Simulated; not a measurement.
**YSb: density, localisation and related maps**

Input

```
crystal:
  lattice: { a: 6.66797537, b: 6.66797537, c: 6.66797537, alpha: 90.0, beta: 90.0, gamma: 90.0 }
  space_group: 225
  reduce_to_primitive: true
  atoms:
    - { symbol: Sb, wyckoff: "4a", position: [0.0, 0.0, 0.0] }
    - { symbol: "Y", wyckoff: "4b", position: [0.5, 0.0, 0.0] }
hamiltonian:
  xc: revpbe
  pseudopotentials: { kind: paw, source: dft }
kpoints:
  mp_grid: { grid: [8, 8, 8] }
scf:
  occupations: { method: methfessel_paxton, width: 0.1 }
output:
  forces: true
  stress: true
  eigenvalues: true
  write_density: true
  write_potential: true
  elf: true
  volumetric_format: npy
```

Launched as:

```sh
dft run input.yaml --threads 1 --pin off --max-ram 2560MiB --backend cpu --events-out ev --progress --plain --runs-dir out
```

Below, planes, directions and counts refer to the conventional cell (a = 6.67 Å, b = 6.67 Å, c = 6.67 Å, α = 90.00°, β = 90.00°, γ = 90.00°).

Space group Fm-3m; computed pressure about −7 GPa in this cell.

Computed with an electronic-structure code, Kohn-Sham DFT of a periodic cell, revPBE, built-in PAW earlier set.

In a PAW calculation such maps are meaningful between the atoms, not at the nuclei.

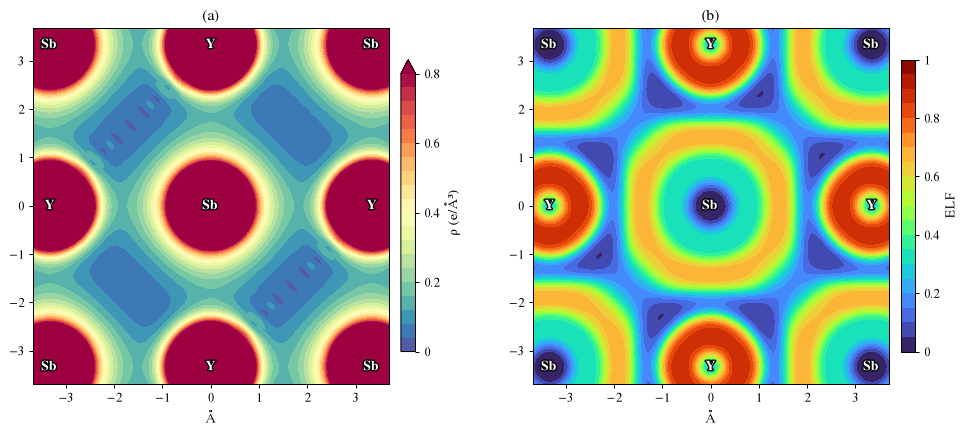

Figure 1. (a) valence electron density; (b) electron localisation function on the (001) plane of the conventional cell.

Q: Read the bonding off the picture.

A:
- The plane passes through Sb and Y nuclei.
- Y–Sb (3.33 Å): ρ at the midpoint is about 0.17 e/Å³; the ELF peaks at about 0.70 in the valence shell of Sb, 1.4 Å from its nucleus, and drops to about 0.15 between the two atoms.
- Between the atoms the lowest density in this plane is 0.03 e/Å³.
- The features right at Y lie inside the PAW spheres, where the map follows smoothed inner orbitals and isn't to be read closely.

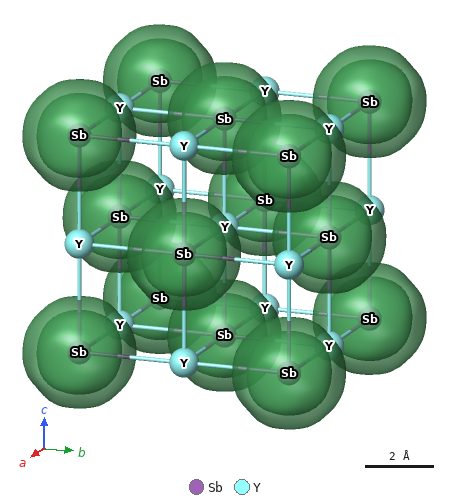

Figure 2. Isosurface of the electron localisation function at 0.6 (green), seen slightly off an axis. Core shells and regions of very low density are left out. Sticks mark near contacts.

Q: Describe the localisation domains.

A: The ELF exceeds this value in four regions wrapped around Sb (the valence shell of each), counted in one cell of 8 atoms. Any copies at cell faces, edges or corners count once.

The run behind this (2 atoms in its input) needed 3.3 s (wall time) on one thread of Arm Neoverse V2, with a peak memory of 0.36 GiB. The host was shared, and the program was a development build.
